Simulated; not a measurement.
# C5H8Cl2PTi: single-point calculation

System: C5H8Cl2PTi (TiCpCl2(PH3)), multiplicity 2.
Method: UKS B97/cc-pVDZ.

The geometry comes from this level: r2SCAN-D4/def2-SVP. Figures and captions count atoms from 1; the log counts them from 0 in places.

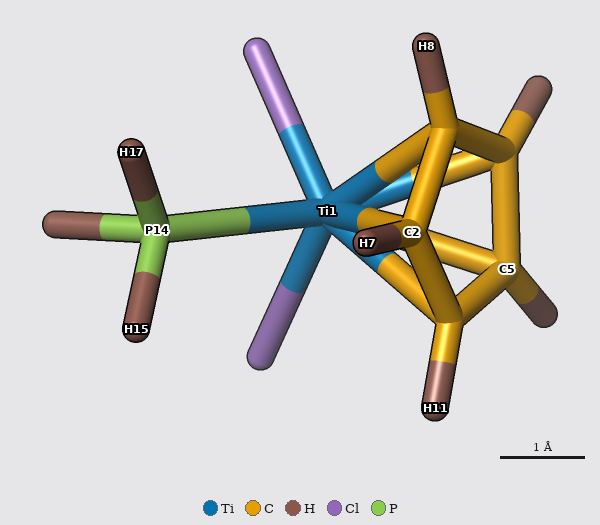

*The input geometry (stick view, seen at a tilt; atoms are numbered from 1 in the order of the input). Sticks mark near contacts.*

Bond lengths as drawn: Cl–Ti 2.27 to 2.28 Å, C–C 1.42 to 1.43 Å, C–H 1.09 Å, C–Ti 2.28 to 2.40 Å, H–P 1.42 Å and P–Ti 2.52 Å.

### The input
```yaml
crystal:
  periodic: [false, false, false]
  atoms:
    - {symbol: Ti, position_ang: [0.193371, 0.705041, -0.677190]}
    - {symbol: C, position_ang: [-0.174024, -0.740409, 1.208750]}
    - {symbol: C, position_ang: [-0.992738, 0.413346, 1.344423]}
    - {symbol: C, position_ang: [-0.137791, 1.545253, 1.421588]}
    - {symbol: C, position_ang: [1.213630, 1.083352, 1.334980]}
    - {symbol: C, position_ang: [1.185524, -0.331267, 1.208463]}
    - {symbol: H, position_ang: [-0.530309, -1.769720, 1.137418]}
    - {symbol: H, position_ang: [-2.082725, 0.435062, 1.338554]}
    - {symbol: H, position_ang: [-0.461483, 2.584094, 1.499604]}
    - {symbol: H, position_ang: [2.110045, 1.705001, 1.335352]}
    - {symbol: H, position_ang: [2.053490, -0.976823, 1.072892]}
    - {symbol: Cl, position_ang: [2.053288, 0.616571, -1.987089]}
    - {symbol: Cl, position_ang: [-1.391168, 1.910065, -1.765961]}
    - {symbol: P, position_ang: [-0.606516, -1.387447, -1.835726]}
    - {symbol: H, position_ang: [0.130510, -2.600890, -1.764285]}
    - {symbol: H, position_ang: [-0.659862, -1.259096, -3.245470]}
    - {symbol: H, position_ang: [-1.903233, -1.932133, -1.626313]}
basis:
  gaussian: {orbitals: cc-pVDZ}
magnetization: {spin_polarized: true, initial_magnetization: 1}
hamiltonian: {xc: {name: B97}}
scf: {omitted_lower_state_checks: [starts]}
output: {forces: true}
```

Machine: 4 threads of Arm Neoverse V1, 23 GiB of memory available, shared host.

Run as:
```bash
dft run in.yaml --threads 4 --pin off --events-out ev --progress --plain --max-ram 6963MiB
```

### Log
```
Functional definition: B97
  name "B97"
  cite "Becke, J. Chem. Phys. 107, 8554 (1997) doi:10.1063/1.475007"
  parameter cx = 0.1943
  parameter cx0 = 0.8094
  parameter cx1 = 0.5073
  parameter cx2 = 0.7481
  parameter css0 = 0.1737
  parameter css1 = 2.3487
  parameter css2 = -2.4868
  parameter cos0 = 0.9454
  parameter cos1 = 0.7471
  parameter cos2 = -4.5961
  exchange = spin_sum(e_x_unif_s*poly(b97_u_x, cx0, cx1, cx2)) + cx*exact_x
  correlation = spin_sum(e_c_pw_same_spin*poly(b97_u_same, css0, css1, css2))
      + integral(e_c_pw_opposite_spin*poly(b97_u_opposite, cos0, cos1, cos2))
these checks for a lower state are left out or cut short: starts
2049 factors; integrals over basis functions are off by at most 1.2e-3 eV
mean field evaluation 1: about -62751.7790 eV, gradient 4.2e1 eV
mean field evaluation 2: about -62735.8132 eV, gradient 7.0e1 eV
mean field evaluation 4: about -62760.5511 eV, gradient 1.2e1 eV
mean field evaluation 8: about -62761.5112 eV, gradient 8.7e-1 eV
mean field evaluation 16: about -62761.5160 eV, gradient 3.8e-3 eV
mean field evaluation 32: about -62761.5160 eV, gradient 7.4e-5 eV
mean field -62761.51597685 eV, -2306.4431708659 hartree, gradient 2.9e-5 eV, S^2 0.754717; 0 other end points of the search recorded, 0 dependent functions left out
the calculation of the forces begins
reference -62761.51603351 eV, -2306.4431729482 hartree; 55, 54 occupied and 152, 153 virtual orbitals, 2049 factors
Total energy: -62761.51603351 eV, -2306.4431729482 hartree
Atom 0 at     0.193371     0.705041    -0.677190 Å, force     0.030991    -0.018525     0.132964 eV/Å
Atom 1 at    -0.174024    -0.740409     1.208750 Å, force    -0.086709    -0.242814     0.087021 eV/Å
Atom 2 at    -0.992738     0.413346     1.344423 Å, force    -0.219128     0.032589     0.069418 eV/Å
Atom 3 at    -0.137791     1.545253     1.421588 Å, force    -0.044915     0.211688     0.133208 eV/Å
Atom 4 at     1.213630     1.083352     1.334980 Å, force     0.177219     0.134749     0.119549 eV/Å
Atom 5 at     1.185524    -0.331267     1.208463 Å, force     0.206128    -0.100655     0.030919 eV/Å
Atom 6 at    -0.530309    -1.769720     1.137418 Å, force     0.008596     0.018925     0.012367 eV/Å
Atom 7 at    -2.082725     0.435062     1.338554 Å, force     0.018591    -0.004650     0.019616 eV/Å
Atom 8 at    -0.461483     2.584094     1.499604 Å, force     0.013760    -0.024495     0.015314 eV/Å
Atom 9 at     2.110045     1.705001     1.335352 Å, force    -0.021479    -0.009542     0.016598 eV/Å
Atom 10 at     2.053490    -0.976823     1.072892 Å, force    -0.016811     0.004868     0.027465 eV/Å
Atom 11 at     2.053288     0.616571    -1.987089 Å, force     0.351882     0.040410    -0.238569 eV/Å
Atom 12 at    -1.391168     1.910065    -1.765961 Å, force    -0.283925     0.269738    -0.212738 eV/Å
Atom 13 at    -0.606516    -1.387447    -1.835726 Å, force    -0.109225    -0.268531    -0.165070 eV/Å
Atom 14 at     0.130510    -2.600890    -1.764285 Å, force     0.053013    -0.042946     0.018570 eV/Å
Atom 15 at    -0.659862    -1.259096    -3.245470 Å, force    -0.008370     0.002131    -0.094817 eV/Å
Atom 16 at    -1.903233    -1.932133    -1.626313 Å, force    -0.069618    -0.002940     0.028184 eV/Å
Dipole moment:    -0.279323    -0.863220     0.563197 e Å
Checks for a lower state left out: starts
```

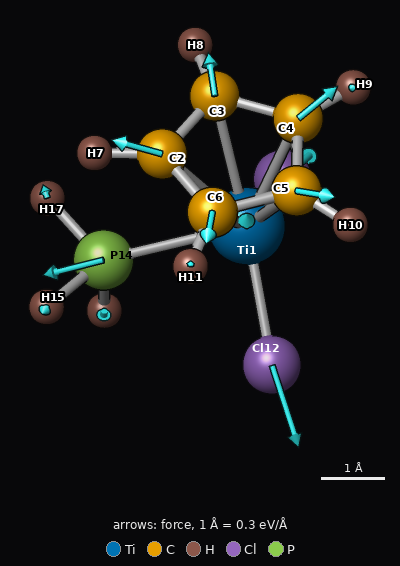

*Forces on the atoms as teal arrows (ball-and-stick view, seen at a tilt; atoms are numbered from 1 in the order of the input); the smallest are left out.*

The largest act on Cl13 (0.45 eV/Å); Cl12 (0.43 eV/Å); P14 (0.33 eV/Å); C2 (0.27 eV/Å), among others. The geometry is not a stationary point of this energy.

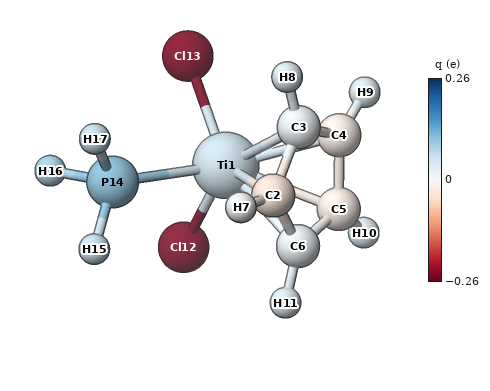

*Mulliken charges, as the colour of each atom (ball-and-stick view, seen at a tilt; atoms are numbered from 1 in the order of the input; Mulliken charges depend strongly on the basis).*

By element: Ti +0.05, C −0.03 to +0.02, H +0.01 to +0.09, Cl −0.25 to −0.24 and P +0.11 e.

### Results in brief

```json
{"quantity": "outcome", "value": "converged"}
{"quantity": "total energy", "value": "−62761.5160 eV"}
{"quantity": "⟨S²⟩", "value": "0.755"}
{"quantity": "SCF solution under orbital rotations", "value": "stable"}
{"quantity": "largest force (length of the vector)", "value": "0.446 eV/Å"}
{"quantity": "dipole moment", "value": "5.13 D"}
{"quantity": "wall time", "value": "68 s (CPU time 4.4 min)"}
{"quantity": "peak memory", "value": "1.5 GiB"}
```
